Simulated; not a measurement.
# Run report: MnNiO3, single-point calculation (part 1 of 2)

The run: single-point calculation of MnNiO3 (10 atoms in the cell). Method and program: DFT r2SCAN, scalar-relativistic, plane waves, PAW, spin-polarised.

The structure derives from a Materials Project entry. It belongs to a series of runs on one base structure; here: the database's cell and atoms. Figures and captions count atoms from 1; the log counts them from 0 in places.

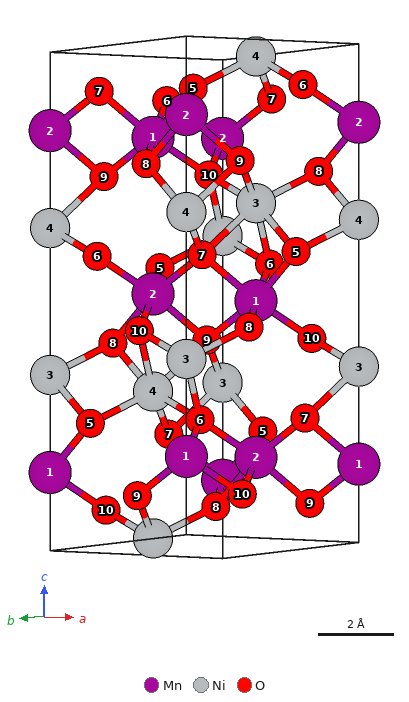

*The structure (ball-and-stick view of the cell 3 times as large as that of the calculation, set on its symmetry axes, seen at an oblique angle; atoms are numbered from 1 in the order of the input). An atom can appear more than once, as a periodic image.*

Near neighbours in the periodic cell (some may lie outside the picture): Mn has 6 O at 1.89 to 1.93 Å; Ni has 6 O at 1.99 to 2.10 Å; O has 2 Mn at 1.89 to 1.93 Å and 2 Ni at 1.99 to 2.10 Å.

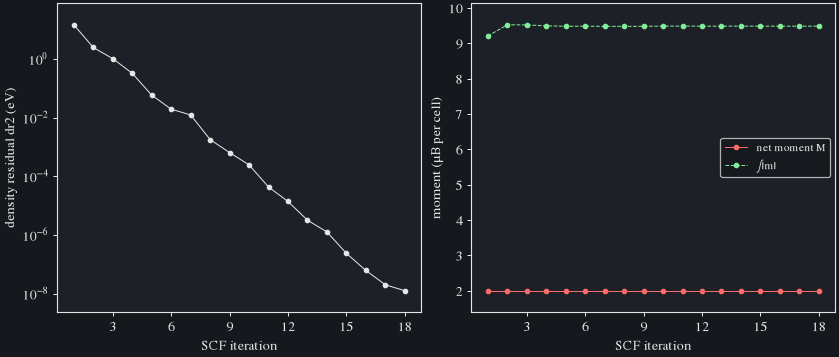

*Convergence of the self-consistent field: density residual dr2 and magnetic moment against the SCF iteration.*

The residual falls at every step. The net moment stays at 2.0 μB per cell.

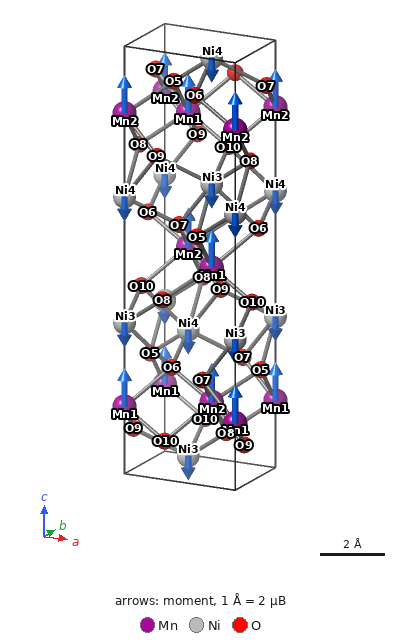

*Magnetic moments of the sites as blue arrows (ball-and-stick view of the cell 3 times as large as that of the calculation, set on its symmetry axes, seen slightly off an axis; atoms are numbered from 1 in the order of the input); small moments hardly show. The run is collinear, so the axis drawn is arbitrary.*

Site moments: Mn1, Mn2 (2.46 μB); Ni3, Ni4 (−1.57 μB); all 6 O atoms (−0.07 μB). They are counted near the atoms and needn't add up to the moment of the cell.

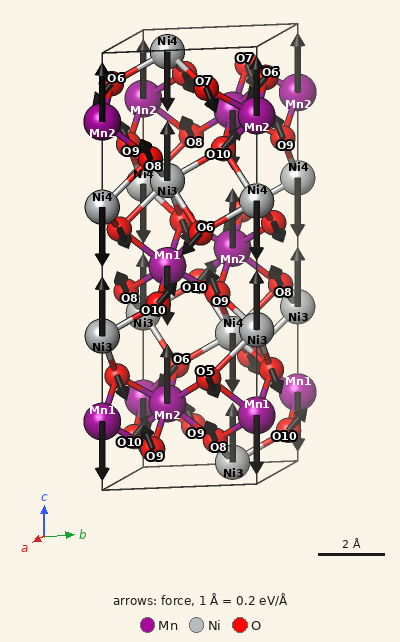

*Forces on the atoms as black arrows (ball-and-stick view of the cell 3 times as large as that of the calculation, set on its symmetry axes, seen slightly off an axis; atoms are numbered from 1 in the order of the input).*

The largest act on Ni3, Ni4 (0.37 eV/Å); Mn1, Mn2 (0.37 eV/Å); all 6 O atoms (0.18 eV/Å). The geometry is not a stationary point of this energy.

The input and output of the run follow.

**Input file**
```yaml
crystal:
  lattice:
    - [2.4549767645, 1.4173814958, 4.5270045754]
    - [-2.4549767645, 1.4173814958, 4.5270045754]
    - [0.0, -2.8347629916, 4.5270045754]
  atoms:
    - { symbol: Mn, position: [0.15711607, 0.15711607, 0.15711607], spin: 2.67 }
    - { symbol: Mn, position: [0.84288393, 0.84288393, 0.84288393], spin: 2.67 }
    - { symbol: Ni, position: [0.35272129, 0.35272129, 0.35272129], spin: -1.72 }
    - { symbol: Ni, position: [0.64727871, 0.64727871, 0.64727871], spin: -1.72 }
    - { symbol: O, position: [0.22897412, 0.9459582, 0.5609324] }
    - { symbol: O, position: [0.5609324, 0.22897412, 0.9459582] }
    - { symbol: O, position: [0.9459582, 0.5609324, 0.22897412] }
    - { symbol: O, position: [0.77102588, 0.0540418, 0.4390676] }
    - { symbol: O, position: [0.0540418, 0.4390676, 0.77102588] }
    - { symbol: O, position: [0.4390676, 0.77102588, 0.0540418] }
basis:
  ecutwfc: 500
kpoints:
  mp_grid: { grid: [6, 6, 6] }
hamiltonian:
  xc: r2scan
scf:
  occupations: { method: gaussian, width: 0.02 }
output:
  forces: true
  stress: true
  eigenvalues: true
  populations: true
magnetization:
  spin_polarized: true
```

Command:
```bash
dft run input.yaml --threads 2 --pin off --max-ram 5120MiB --backend cpu --events-out ev --progress --plain --runs-dir out
```

**Output**
```
Engine: dft, x86_64-unknown-linux-gnu
Pseudopotentials: kind: paw
Pseudopotential: Mn, paw, valence charge 15, recommended cutoff 500 eV (meta_gga), Mn.paw
Pseudopotential: Ni, paw, valence charge 18, recommended cutoff 500 eV (meta_gga), Ni.paw
Pseudopotential: O, paw, valence charge 6, recommended cutoff 500 eV (meta_gga), O.paw
Functional definition: r2SCAN
  parameter k0 = 0.174
  parameter k1 = 0.065
  parameter a1 = 4.9479
  exchange = r2scan_x(k0 = k0, k1 = k1, a1 = a1)
  correlation = r2scan_c
Crystal: 10 atoms, lattice volume = 94.514 Å³
Basis set: ecut = 500 eV, 2375 PW (Γ), exchange–correlation on 160×160×160 points (64 copies of the dense FFT grid, shifted against one another)
Bands: 67, of which v1, the nominal top of the filled ones, is band 51 counted from 1 (50 counted from 0)
Symmetry: 6 space group operations
Space group: R-3 (ITA 148), of the structure as read, at distance tolerance 4.6e-5 Å
Magnetic group: BNS 148.17 (UNI 1247), of the structure as read, at distance tolerance 4.6e-5 Å
k-points: 40 of 216
Non-local potential: Mn, projectors of the file, l = 0: 3, l = 1: 2, l = 2: 3, l = 3: 1
Non-local potential: Ni, projectors of the file, l = 0: 3, l = 1: 2, l = 2: 3, l = 3: 1
Non-local potential: O, projectors of the file, l = 0: 2, l = 1: 2, l = 2: 1
PAW form: soft (Blöchl's): semilocal exchange-correlation on the pseudo side does not see the compensation charge
PAW frozen core: Mn, regenerated for the run's functional (the file was generated under x = pbe(κ = 0.804, μ = 0.2195149727645171), c = pbe(β = 0.06672455060314922))
PAW frozen core: Ni, regenerated for the run's functional (the file was generated under x = pbe(κ = 0.804, μ = 0.2195149727645171), c = pbe(β = 0.06672455060314922))
PAW frozen core: O, regenerated for the run's functional (the file was generated under x = pbe(κ = 0.804, μ = 0.2195149727645171), c = pbe(β = 0.06672455060314922))
PAW one-centre angular grid: Mn, 590 points (default); XC on 160 Gauss nodes
PAW one-centre angular grid: Ni, 590 points (default); XC on 160 Gauss nodes
PAW one-centre angular grid: O, 302 points (default); XC on 160 Gauss nodes
Initial density: superposition of atomic densities (chi_scale 0.1, normalization cell, long waves kept (reshape's long-wave potential 0.01 eV rms))
Starting moments: Σ|m| = 8.78 μB on 4 of 10 sites
Initial wavefunctions: pseudopotential atomic-orbital guess
Functional: x = r2scan, c = r2scan; τ floored in thin density (d = 2e-4 eV/Å³)
```

Cost: the r2SCAN single point behind this (10 atoms in its input) took 85 s on 2 threads of Intel Xeon at 2.7 GHz, with a peak memory of 1 GiB. The host was shared, so the time is rough. The program was a development build.
